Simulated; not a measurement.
## Ti$_{4}$C: geometry relaxation (part 1 of 3)

- system: Ti$_{4}$C (slab, 5 atoms in the cell)
- method: DFT PBE, scalar-relativistic, plane waves, PAW, PAW set soft_1, no spin polarisation

The structure derives from an entry of the Crystallography Open Database. The input holds or restrains some coordinates. Forces given for the steps count only the free coordinates.

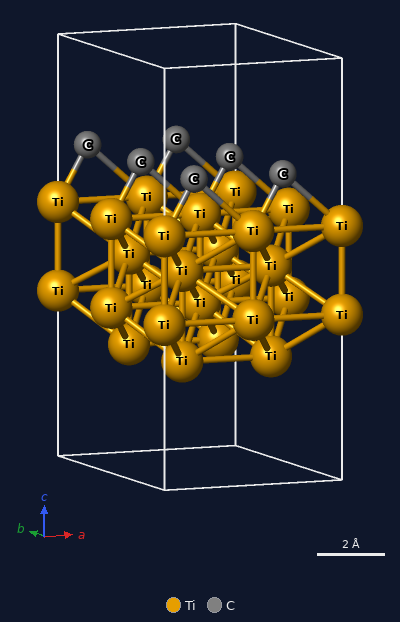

Fig. 1: The input geometry (ball-and-stick view of the 2 × 2 repeat of the cell, with the vacuum cut short, seen slightly off an axis). An atom can appear more than once, as a periodic image.

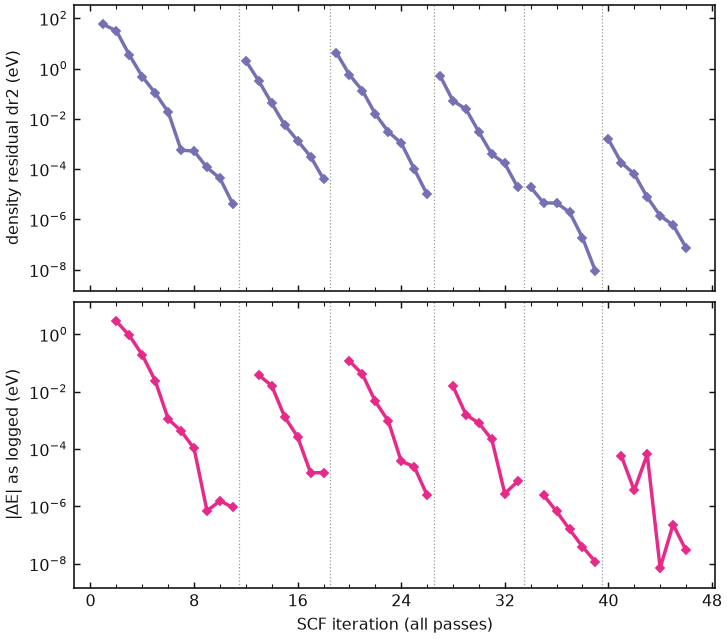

Fig. 2: Convergence of the self-consistent field: density residual dr2 and size of the energy change against the SCF iteration. The dotted lines part the SCF passes of the relaxation: geometry steps, rejected trials and re-solves on a re-selected basis. The 6 passes take 6 to 11 iterations each, 46 in all.

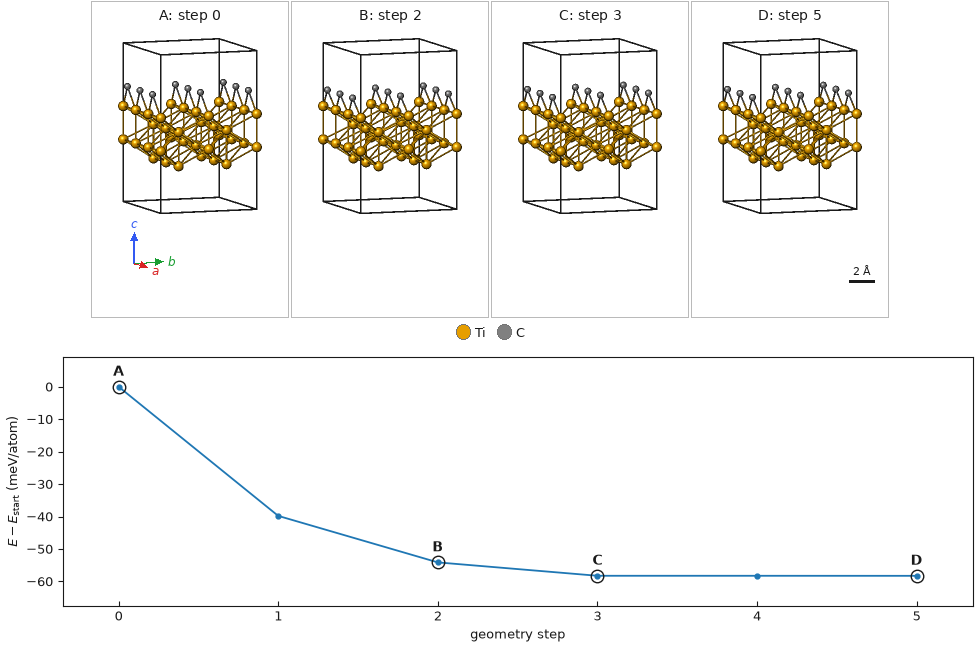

Fig. 3: Frames of the restrained relaxation (ball-and-stick view of the 3 × 2 repeat of the cell, with the vacuum cut short, seen slightly off an axis) above the curves, on which the letters mark them (the first geometry is step 0 here and step 1 in the log).

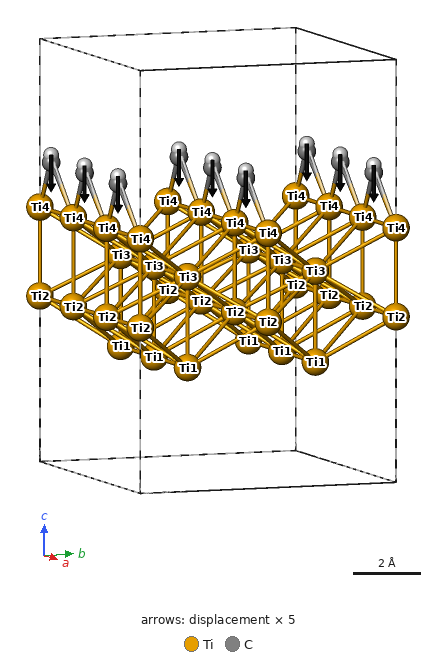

Fig. 4: Start (faint) and end (solid) with the displacements as black arrows, magnified 5 times (ball-and-stick view of the 3 × 2 repeat of the cell, with the vacuum cut short, seen slightly off an axis). Over 5 geometry steps the energy falls by 58.3 meV per atom. The largest force component goes from 2.2 to 0.00094 eV/Å. The largest move is that of C5, 0.23 Å. Ti stays in place. The cell stays as it was. Among the contacts that change: Ti4–C5 1.948 → 1.752 Å. Among the angles that change: Ti4–C5–Ti4 78.8° → 86.6°. (Atoms are counted from 1 in the order of the input.)

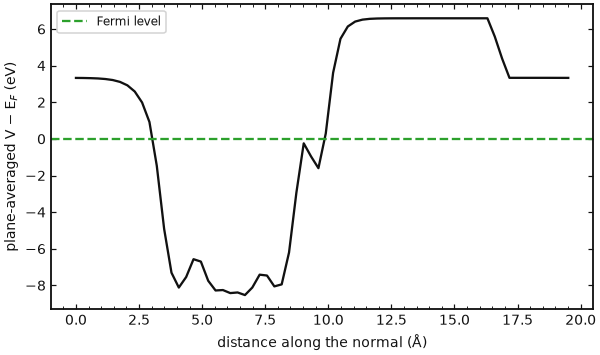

Fig. 5: Plane average of the electrostatic potential energy of an electron across the cell, from the Fermi level. The vacuum level lies 6.59 eV above the Fermi level on the upper side and 3.34 eV on the lower.

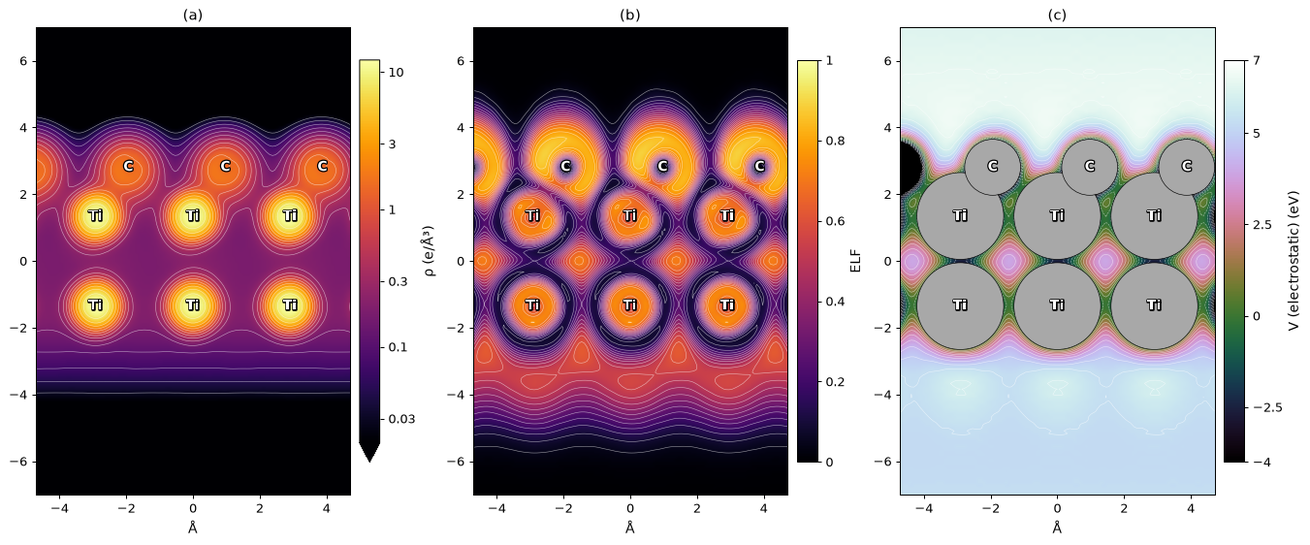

Fig. 6: (a) valence electron density; (b) ELF; (c) electrostatic potential (local pseudopotential plus Hartree) felt by an electron on the (010) plane of the calculation cell, a cut from vacuum to vacuum. Grey discs, where drawn, cover atomic cores. The section cuts through Ti and C sites. Ti–C (1.75 Å): ρ is about 1.3 e/Å³ halfway; the ELF is about 0.35 at the midpoint. Ti–Ti (2.70 Å): ρ is about 0.22 e/Å³ halfway; the ELF is about 0.15 at the midpoint (no localised pair between them). Ti–Ti (2.91 Å): ρ at the midpoint is about 0.2 e/Å³; the ELF is about 0.25 at the midpoint (no localised pair between them). The density dies away to nearly zero in the vacuum. The strong features right at Ti lie inside the PAW spheres (semicore, d or f shells) and say nothing about bonding. Core electrons are frozen (PAW), so the fields are smoothed inside the atomic spheres.

These pictures come from the run below.

### The input
```yaml
crystal:
  lattice:
    - [2.9075446931, 0.0, 0.0]
    - [0.0, 4.1118891382, 0.0]
    - [0.0, 0.0, 19.6535692527]
  atoms:
    - { symbol: Ti, position: [0.5, 0.5, 0.2035253723] }
    - { symbol: Ti, position: [0.0, 0.0, 0.2774952618] }
    - { symbol: Ti, position: [0.5, 0.5, 0.3439484692] }
    - { symbol: Ti, position: [0.0, 0.0, 0.4148645545] }
    - { symbol: C, position: [0.3333333333, 0.0, 0.5008475255] }
basis:
  ecutwfc: 420
kpoints:
  mp_grid: { grid: [9, 7, 1] }
hamiltonian:
  xc: pbe
  pseudopotentials: { kind: paw, paw: { folder: soft_1 } }
scf:
  occupations: { method: gaussian, width: 0.1 }
output:
  forces: true
  eigenvalues: true
  write_density: true
  write_potential: true
  elf: true
  volumetric_format: npy
relax:
  adjacent_minimum: "off"
  f_tol: 0.025
  max_steps: 16
  constraints: [{ sites: [0, 1, 2, 3] }, { sites: [4], fix: xy }]
efield:
  axis: 3
  dipole_correction: true
  ramp_width: 0.04
```

Run as:
```bash
dft run input.yaml --threads 1 --pin off --max-ram 3072MiB --backend cpu --events-out ev --progress --plain --runs-dir out
```

### Log
```
Engine: dft, aarch64-unknown-linux-gnu
Pseudopotentials: kind: paw
Pseudopotential: Ti, paw, valence charge 12, recommended cutoff 420 eV (normal), [file]
Pseudopotential: C, paw, valence charge 4, recommended cutoff 420 eV (normal), [file]
Functional definition: PBE
  parameter kappa = 0.804
  parameter beta = 0.06672455060314922
  exchange = pbe_x(kappa = kappa, mu = beta*pi^2/3)
  correlation = pbe_c(beta = beta)
Crystal: 5 atoms, lattice volume = 234.968 Å³
Basis set: ecut = 420 eV, 4573 PW (Γ), exchange–correlation on 40×60×270 points (8 copies of the dense FFT grid, shifted against one another)
Bands: 32, of which v1, the nominal top of the filled ones, is band 26 counted from 1 (25 counted from 0)
Symmetry: 2 space group operations
Space group: Pm (ITA 6), of the structure as read, at distance tolerance 6.2e-5 Å
k-points: 20 of 63 (time reversal used)
Non-local potential: Ti, projectors of the file, l = 0: 3, l = 1: 2, l = 2: 3, l = 3: 1
Non-local potential: C, projectors of the file, l = 0: 2, l = 1: 2, l = 2: 1
PAW form: soft (Blöchl's): semilocal exchange-correlation on the pseudo side does not see the compensation charge
PAW one-centre angular grid: Ti, 590 points (default); XC on 64 Gauss nodes
PAW one-centre angular grid: C, 110 points (default); XC on 64 Gauss nodes
Initial density: superposition of atomic densities (neutral atoms: chi_scale 0, normalization atom)
Initial wavefunctions: pseudopotential atomic-orbital guess
Functional: x = pbe(κ = 0.804, μ = 0.2195149727645171), c = pbe(β = 0.06672455060314922)
SCF iter   1: F=—  HF=-10246.910799 eV  |F-HF|=—  |Δ(HF+E_count)|=         —  Δρ=5.65e-2  dr2=5.72e1  ethr=3.10e-3  p=-0.000 e·Å  D=-7.73e-7 V/Å  ΔV_dip=0.00 eV  dr2_dipole=1.73e1  V_vac-E_F(+/−)=8.11/8.11 eV  ⟨swp⟩=9.2  Hψ=3081  notcnv=0
efield: sawtooth ramp at fractional position 0.8322 (placed from the atoms, in the widest stretch of the axis that holds none; the zero of the levels goes with the place), width 0.0400; the density the first Hamiltonian is built on has a dipole p = -0.000 e·Å; the dipole correction subtracts the counter field D = -7.73e-7 V/Å, which shifts the + side's vacuum level by +0.00 eV against the − side's; the planar-averaged density in the ramp window peaks in size at 1.8e-6 e/Å³
preconditioner: auto → LDOS  [metal: Δε(μ)=0.010 eV  Ē_g=3.240 eV  σ=0.100 eV  W_gap=0.06  n_scr=30 (ndim 8)  ℏωp=10.8 eV  f_vac=0.534  D(μ)=7.80/eV (n_scr^D=50)  β→1.0]
SCF iter   2: F=—  HF=-10244.043244 eV  |F-HF|=—  |Δ(HF+E_count)|=    2.87e0  Δρ=5.21e-2  dr2=3.19e1  ethr=3.10e-3  p=-0.377 e·Å  D=-2.90e-1 V/Å  ΔV_dip=5.71 eV  dr2_dipole=1.22e1  V_vac-E_F(+/−)=7.44/1.74 eV  ⟨swp⟩=7.3  Hψ=2364  notcnv=0  defer=11
SCF iter   3: F=—  HF=-10243.121786 eV  |F-HF|=—  |Δ(HF+E_count)|=   9.21e-1  Δρ=1.72e-2  dr2=3.51e0  ethr=3.10e-3  p=-0.161 e·Å  D=-1.24e-1 V/Å  ΔV_dip=2.44 eV  dr2_dipole=1.20e0  V_vac-E_F(+/−)=7.20/4.76 eV  ⟨swp⟩=5.5  Hψ=1800  notcnv=0  defer=8
SCF iter   4: F=—  HF=-10242.928441 eV  |F-HF|=—  |Δ(HF+E_count)|=   1.93e-1  Δρ=5.95e-3  dr2=4.85e-1  ethr=3.10e-3  p=-0.208 e·Å  D=-1.60e-1 V/Å  ΔV_dip=3.14 eV  dr2_dipole=1.99e-1  V_vac-E_F(+/−)=7.07/3.93 eV  ⟨swp⟩=3.1  Hψ=957  notcnv=0  defer=8
SCF iter   5: F=—  HF=-10242.904278 eV  |F-HF|=—  |Δ(HF+E_count)|=   2.42e-2  Δρ=2.61e-3  dr2=1.07e-1  ethr=9.33e-4  p=-0.243 e·Å  D=-1.87e-1 V/Å  ΔV_dip=3.68 eV  dr2_dipole=5.72e-2  V_vac-E_F(+/−)=6.90/3.22 eV  ⟨swp⟩=4.0  Hψ=1079  notcnv=0  defer=6
SCF iter   6: F=—  HF=-10242.903148 eV  |F-HF|=—  |Δ(HF+E_count)|=   1.13e-3  Δρ=1.41e-3  dr2=1.89e-2  ethr=2.06e-4  p=-0.235 e·Å  D=-1.81e-1 V/Å  ΔV_dip=3.55 eV  dr2_dipole=6.61e-3  V_vac-E_F(+/−)=6.85/3.29 eV  ⟨swp⟩=1.7  Hψ=806  notcnv=0  defer=6
SCF iter   7: F=—  HF=-10242.902721 eV  |F-HF|=—  |Δ(HF+E_count)|=   4.27e-4  Δρ=3.53e-4  dr2=5.73e-4  ethr=3.63e-5  p=-0.229 e·Å  D=-1.77e-1 V/Å  ΔV_dip=3.47 eV  dr2_dipole=2.03e-4  V_vac-E_F(+/−)=6.79/3.32 eV  ⟨swp⟩=1.9  Hψ=743  notcnv=0  defer=6
SCF iter   8: F=—  HF=-10242.902826 eV  |F-HF|=—  |Δ(HF+E_count)|=   1.06e-4  Δρ=2.28e-4  dr2=5.24e-4  ethr=1.10e-6  p=-0.227 e·Å  D=-1.75e-1 V/Å  ΔV_dip=3.43 eV  dr2_dipole=1.84e-4  V_vac-E_F(+/−)=6.77/3.33 eV  ⟨swp⟩=2.4  Hψ=849  notcnv=0  defer=6
SCF iter   9: F=—  HF=-10242.902826 eV  |F-HF|=—  |Δ(HF+E_count)|=   7.01e-7  Δρ=1.26e-4  dr2=1.17e-4  ethr=1.01e-6  p=-0.226 e·Å  D=-1.74e-1 V/Å  ΔV_dip=3.42 eV  dr2_dipole=3.93e-5  V_vac-E_F(+/−)=6.76/3.33 eV  ⟨swp⟩=1.3  Hψ=650  notcnv=0  defer=6
SCF iter  10: F=—  HF=-10242.902824 eV  |F-HF|=—  |Δ(HF+E_count)|=   1.56e-6  Δρ=6.72e-5  dr2=4.33e-5  ethr=2.26e-7  p=-0.226 e·Å  D=-1.74e-1 V/Å  ΔV_dip=3.42 eV  dr2_dipole=1.48e-5  V_vac-E_F(+/−)=6.75/3.33 eV  ⟨swp⟩=1.8  Hψ=728  notcnv=0  defer=6
SCF iter  11: F=-10242.902819 eV  HF=-10242.902823 eV  |F-HF|=3.80e-6  |Δ(HF+E_count)|=   9.27e-7  Δρ=2.82e-5  dr2=4.08e-6  ethr=3.00e-8  p=-0.226 e·Å  D=-1.74e-1 V/Å  ΔV_dip=3.41 eV  dr2_dipole=9.22e-7  V_vac-E_F(+/−)=6.74/3.33 eV  ⟨swp⟩=20.8  Hψ=6391  notcnv=0
SCF 1 converged in 11 iterations: F = -10242.902819 eV  dr2 = 4.08e-6
  greatest PAW one-centre occupation: 0.999 electrons in one spin orbital (limit 2), on the Ti atom at site 2 (counted from 0), in its partial waves of l = 0
relax step   1: F+E_penalty+E_count = -10242.90281938 eV  Δ(F+E_penalty+E_count) = +0.000e0 eV  max|allowed force component| = 2.176e0 eV/Å  Δτ_max = 0.0000 Å  (11 SCF iters, dr2 threshold 1.56e-5 eV, accepted)
Initial density: handed on by an earlier stage of this run
Initial wavefunctions: those handed on with the density
SCF iter   1: F=—  HF=-10243.157998 eV  |F-HF|=—  |Δ(HF+E_count)|=         —  Δρ=1.07e-2  dr2=2.06e0  ethr=3.10e-3  p=-0.226 e·Å  D=-1.74e-1 V/Å  ΔV_dip=3.41 eV  dr2_dipole=7.22e-1  V_vac-E_F(+/−)=6.83/3.42 eV  ⟨swp⟩=3.0  Hψ=1322  notcnv=0  defer=6
efield: sawtooth ramp at fractional position 0.8322 (handed on by an earlier solve), width 0.0400; the density the first Hamiltonian is built on has a dipole p = -0.226 e·Å; the dipole correction subtracts the counter field D = -1.74e-1 V/Å, which shifts the + side's vacuum level by +3.41 eV against the − side's; the planar-averaged density in the ramp window peaks in size at 4.2e-6 e/Å³
preconditioner: auto → LDOS  [metal: Δε(μ)=0.013 eV  Ē_g=2.851 eV  σ=0.100 eV  W_gap=0.07  n_scr=30 (ndim 8)  ℏωp=10.8 eV  f_vac=0.556  D(μ)=7.69/eV (n_scr^D=50)  β→1.0]
SCF iter   2: F=—  HF=-10243.119734 eV  |F-HF|=—  |Δ(HF+E_count)|=   3.83e-2  Δρ=6.30e-3  dr2=3.22e-1  ethr=3.10e-3  p=-0.230 e·Å  D=-1.78e-1 V/Å  ΔV_dip=3.49 eV  dr2_dipole=7.19e-2  V_vac-E_F(+/−)=6.77/3.28 eV  ⟨swp⟩=1.6  Hψ=821  notcnv=0  defer=6
SCF iter   3: F=—  HF=-10243.103501 eV  |F-HF|=—  |Δ(HF+E_count)|=   1.62e-2  Δρ=1.94e-3  dr2=4.18e-2  ethr=6.19e-4  p=-0.227 e·Å  D=-1.75e-1 V/Å  ΔV_dip=3.44 eV  dr2_dipole=1.18e-2  V_vac-E_F(+/−)=6.77/3.34 eV  ⟨swp⟩=2.0  Hψ=919  notcnv=0  defer=9
SCF iter   4: F=—  HF=-10243.102172 eV  |F-HF|=—  |Δ(HF+E_count)|=   1.33e-3  Δρ=1.02e-3  dr2=5.71e-3  ethr=8.04e-5  p=-0.225 e·Å  D=-1.74e-1 V/Å  ΔV_dip=3.41 eV  dr2_dipole=1.42e-5  V_vac-E_F(+/−)=6.74/3.33 eV  ⟨swp⟩=2.0  Hψ=817  notcnv=0  defer=6
SCF iter   5: F=—  HF=-10243.101907 eV  |F-HF|=—  |Δ(HF+E_count)|=   2.65e-4  Δρ=4.41e-4  dr2=1.36e-3  ethr=1.10e-5  p=-0.223 e·Å  D=-1.72e-1 V/Å  ΔV_dip=3.38 eV  dr2_dipole=2.91e-4  V_vac-E_F(+/−)=6.71/3.33 eV  ⟨swp⟩=2.0  Hψ=787  notcnv=0  defer=6
SCF iter   6: F=—  HF=-10243.101892 eV  |F-HF|=—  |Δ(HF+E_count)|=   1.49e-5  Δρ=2.25e-4  dr2=3.20e-4  ethr=2.61e-6  p=-0.222 e·Å  D=-1.71e-1 V/Å  ΔV_dip=3.36 eV  dr2_dipole=8.26e-5  V_vac-E_F(+/−)=6.69/3.33 eV  ⟨swp⟩=1.9  Hψ=701  notcnv=0  defer=6
SCF iter   7: F=-10243.101843 eV  HF=-10243.101877 eV  |F-HF|=3.39e-5  |Δ(HF+E_count)|=   1.52e-5  Δρ=8.63e-5  dr2=4.05e-5  ethr=1.92e-7  p=-0.221 e·Å  D=-1.70e-1 V/Å  ΔV_dip=3.34 eV  dr2_dipole=5.59e-7  V_vac-E_F(+/−)=6.68/3.33 eV  ⟨swp⟩=18.2  Hψ=6207  notcnv=0
SCF 2 converged in 7 iterations: F = -10243.101843 eV  dr2 = 4.05e-5
relax step   2: F+E_penalty+E_count = -10243.10184288 eV  Δ(F+E_penalty+E_count) = -1.990e-1 eV  max|allowed force component| = 1.413e0 eV/Å  Δτ_max = 0.1090 Å  (7 SCF iters, dr2 threshold 1.00e-4 eV, accepted)
```

Cost: a run of the PBE relaxation behind this (5 atoms in its input) took 1.7 min on one thread of Arm Neoverse V1, with a peak memory of 0.45 GiB. The host was shared with other jobs. The program was a development build.
